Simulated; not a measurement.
# SiP+ (singlet): trial inputs and their diagnosis at distance Si1–P2 = 2.399 Å

2 inputs are run for SiP+ (singlet) as typed; the log has to tell whether the result can be used and what must change.

Computed with an electronic-structure code, Gaussian basis. Level: the settings change from run to run.

25 further runs of the same task are left out: 1 for a known fault of the program, 19 that didn't finish, 5 set aside as unsound or not needed.

**1. The geometry**

The geometry derives from a PBE0/def2-TZVP stationary point (not a proven minimum). One bond is set to the value named and the two fragments are kept rigid.

2 atoms, charge 1, spin multiplicity 1.

Atoms are counted from 1 here; the program's logs count them from 0.

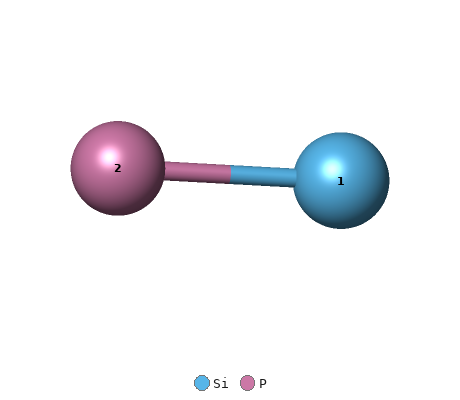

The structure; silicon blue, phosphorus pink; atoms are numbered from 1 in the order of the file.

Geometry (Å):

```xyz
2
PSi
Si    0.0000    0.0000    0.0000
P     0.0000    0.0000    2.3990
```

**2. Attempt 1**

Contents of in.yaml:

```yaml
crystal:
  periodic: [false, false, false]
  atoms:
    - {symbol: Si, position_ang: [0.050000, 0.050000, 2.399000]}
    - {symbol: P, position_ang: [0.000000, 0.000000, 2.399000]}
basis:
  gaussian: {orbitals: 6-31G}
total_charge: 1
magnetization: {spin_polarized: false}
correlation: {method: mp2, electrons: outside_noble_gas}
```

Launch:

```bash
dft run in.yaml --threads 1 --pin off --events-out ev --progress --plain --max-ram 2393MiB
```

The log of the run:

```text
Functional definition: HF
  name "HF"
  cite "Fock, Z. Phys. 61, 126 (1930) doi:10.1007/BF01340294"
  parent pbe
  exchange = exact_x
  correlation = 0
295 factors; integrals over basis functions are off by at most 3.3e-5 eV
mean field evaluation 1: about 11331.9250 eV, gradient 2.2e2 eV
mean field evaluation 2: about 11328.1370 eV, gradient 2.2e2 eV
mean field evaluation 4: about 11294.1727 eV, gradient 5.3e0 eV
mean field evaluation 8: about 11294.1111 eV, gradient 4.0e-5 eV
a density is far from that of the atoms, so the factors are made again for it
333 factors; integrals over basis functions are off by at most 1.6e-6 eV
mean field evaluation 16: about 11328.1336 eV, gradient 2.2e2 eV
mean field 11294.10754657 eV, 415.0507969154 hartree, gradient 1.1e-6 eV, S^2 0.000000; 1 other end points of the search recorded, 0 dependent functions left out; unrestricted orbitals would lower it
10 core orbitals not correlated, not the lowest: weight in the atoms' cores, before any rotation towards them, 0.686 or more for the frozen orbitals, at most 0.058 for the correlated occupied ones
reference 11294.10754657 eV, 415.0507969154 hartree; 4, 4 occupied and 12, 12 virtual orbitals, 333 factors
second order -0.60535168 eV of doubles, -0.00000000 eV of singles
Total energy: 11293.50219488 eV, 415.0285506513 hartree
```

Run time: 0.24 s. Hardware: 1 thread of AMD EPYC 9R45, shared host.

**Diagnosis.** The run converged, which proves nothing about the input. One atom lies on top of another. The shortest distance is 0.07 Å, against 2.40 Å in the geometry of step 1. Its energy belongs to another geometry. Fix: restore its position.

**3. Attempt 2**

Contents of in.yaml:

```yaml
crystal:
  periodic: [false, false, false]
  atoms:
    - {symbol: Si, position_ang: [0.000000, 0.000000, 0.000000]}
    - {symbol: P, position_ang: [0.000000, 0.000000, 2.399000]}
basis:
  gaussian: {orbitals: 6-31G}
total_charge: 1
magnetization: {spin_polarized: false}
correlation: {method: sc_nevpt2, electrons: outside_noble_gas}
```

The command is unchanged.

The log of the run:

```text
Error: this correlation method needs an active space: name one as the reference
```

Run time: 0.03 s. Hardware: 1 thread of AMD EPYC 9R45, shared host.

**Diagnosis.** The run was refused. This method needs an active space and has none. Fix: add an active_space block.

**4. How the runs ended**

| attempt | level | ended | cause | time |
| --- | --- | --- | --- | --- |
| 1 | MP2 on RHF/6-31G | converged | one atom lies on top of another | 0.24 s |
| 2 | 'sc_nevpt2'/6-31G | refused | this method needs an active space and has none | 0.03 s |

1 converged, 1 refused. The input that converges on a wrong geometry or spin is the dangerous one: no error points at it, so geometry and ⟨S²⟩ have to be checked.
